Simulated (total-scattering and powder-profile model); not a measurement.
# How small crystallites broaden the lines of KSbO₃

KSbO₃ (space group Fd3̄m, No. 227), with a = 10.629 Å (computed by DFT). The lines were simulated for Cu Kα₁ radiation with everything equal but the crystallites: large ones, ones of 50 nm and 12 nm, and ones with a microstrain of 0.4 %. The left panel shows the shape that the simulation gives one line, without its neighbours; the right one shows the widths of all lines.

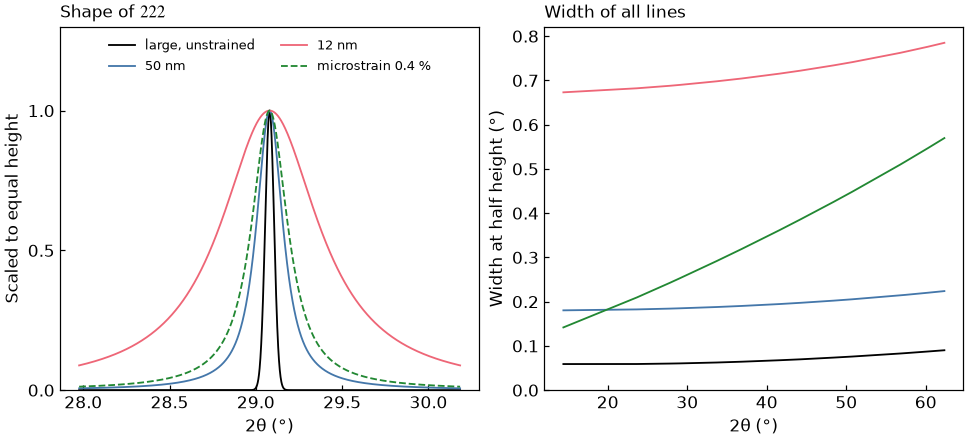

(222) at 29.1° is 0.060° wide for large, unstrained crystallites, which is the instrument's share, and 0.690° for crystallites of 12 nm. Scherrer's formula D = 0.9λ/(β cos θ), with the difference of 0.629° as β, gives 13.0 nm against the 12 nm put in; the two widths don't simply add, since the instrument's part is Gaussian and that of the size Lorentzian. Microstrain, a spread of the lattice constants, broadens lines by 4ε tan θ and so acts most at high angles (0.142° to 0.570° wide over this range at 0.4 %), while the size broadens them by 1/cos θ, nearly evenly at low angles. That difference tells the two apart. The run says nothing on whether this crystal structure is the stable one.
